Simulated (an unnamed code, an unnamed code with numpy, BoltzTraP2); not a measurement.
## GaN: |S| of electrons against n = N_ionised, fitted and tested on a withheld row

System: GaN, 1 Ga and 1 N in the cell, space group F-43m. Cell as run: a = 3.150, b = 3.150, c = 3.150 Å, angles 60.0, 60.0, 60.0°, 2 atoms. From the study “What limits the mobility in GaN”.

Method: DFT LDA, scalar-relativistic, plane waves, PAW (unnamed code). Settings shared by all rows: cutoff 420 eV. The relaxation-time mobilities include in-scattering, computed again from the inputs after a first pass without it. The continuum model cannot tell whether a carrier traps itself on a few atoms, as holes do in many halides and oxides. Two models stand side by side: the polaron model dresses the carrier and counts polar modes alone, while the relaxation-time model keeps the bare mass and adds acoustic and impurity scattering, so their mobilities need not agree. Hellwarth's formula also reads low where kT is well under the phonon energy, by about 3kT/2ħω. These are closed-form models on parabolic, isotropic bands, good for trends.

Parabolic valleys; elastic rates added, polar scattering with in-scattering (Rode's ladder).

Results; the value marked ? is withheld:

```csv
n = N_ionised (cm⁻³),|S| of electrons (μV/K)
1.000e15,827
1.000e16,634
1.000e17,?
1.000e18,260
1.000e19,98
1.000e20,28
```

**Question.** Choose a law, fit it, and give the withheld |S| of electrons (n = N_ionised = 1.000e17 cm⁻³).

**Law.** For a non-degenerate semiconductor the Seebeck coefficient moves by (k/e) ln 10 = 198 μV/K for each decade of carriers, a straight line in log10 n. Only rows with |S| over 200 μV/K (a picked bound, near the onset of degeneracy) and past any maximum of |S| are used. In symbols, S = c0 + c1 log10 n, with |S| of electrons in μV/K.

**Fit.** Least squares on 3 rows: the means are 16.3333 for log10 n and 573.667 for the value; the sums about the means are Sxx = 4.66667 and Sxy = -880.667. So c1 = Sxy/Sxx = -188.71 and c0 = 573.667 − c1 × 16.3333 = 3656.

```csv
n = N_ionised (cm⁻³),log10 n,computed,fit,computed − fit
1.000e15,15,827,825.3,1.7
1.000e16,16,634,636.6,-2.6
1.000e18,18,260,259.2,0.8
```

The slope is -189 μV/K a decade, 95 % of the non-degenerate 198.

**Prediction.** At n = N_ionised = 1.000e17 cm⁻³, log10 n = 17, so the law predicts 447.9 μV/K. The computed value is 448 μV/K, within one unit of its last digit of the prediction. The row lies between fitted rows, so this is an interpolation.

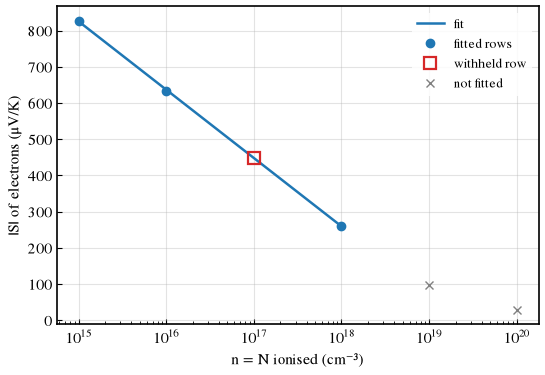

The rows, the fitted law and the withheld row.

Measured cost of this study's runs, whether or not they are used above (LDA, GaN, 2 atoms), all on 2 threads of Arm Neoverse V1, shared host:

| program | run | k-mesh | cutoff | dense mesh | runs | wall time |
| --- | --- | --- | --- | --- | --- | --- |
| unnamed code | SCF | 8×8×8 | 420 eV | – | 1 | 0.7 s |
| unnamed code | cell relaxation | 10×10×10 | 420 eV | – | 2 | 2.2 to 8 s each |
| unnamed code | SCF | 10×10×10 | 420 eV | – | 1 | 1 s |
| unnamed code | SCF, dense-mesh levels and bands, from a saved state | 10×10×10 | 420 eV | 24×24×24 | 1 | 7.1 s |
| unnamed code | SCF and states at listed k-points, from a saved state | 10×10×10 | 420 eV | – | 1 | 2.7 s |
| BoltzTraP2 | BoltzTraP2 interpolation and integration | – | – | 24×24×24 | 1 | 6.5 s |
| unnamed code | SCF and states at listed k-points | 8×8×8 | 420 eV | – | 4 | 1 to 1.6 s each |
| unnamed code | relaxation of atoms and states at listed k-points | 8×8×8 | 420 eV | – | 2 | 5.8 to 6.1 s each |
| unnamed code | DFPT phonons | 10×10×10 | 420 eV | – | 1 | 30 s |

[Launcher and loader lines and one remark on files are left out of these logs.]

[Logs are printed without paths, hosts, clocks, repeated set-up lines and the standing remarks that a program may print on its own settings, such as how far it seeks lower states.]

[Hosts, paths, dates, database ids (printed as entryN), source tags and the programs' standing remarks are cut or masked in the printed files.]
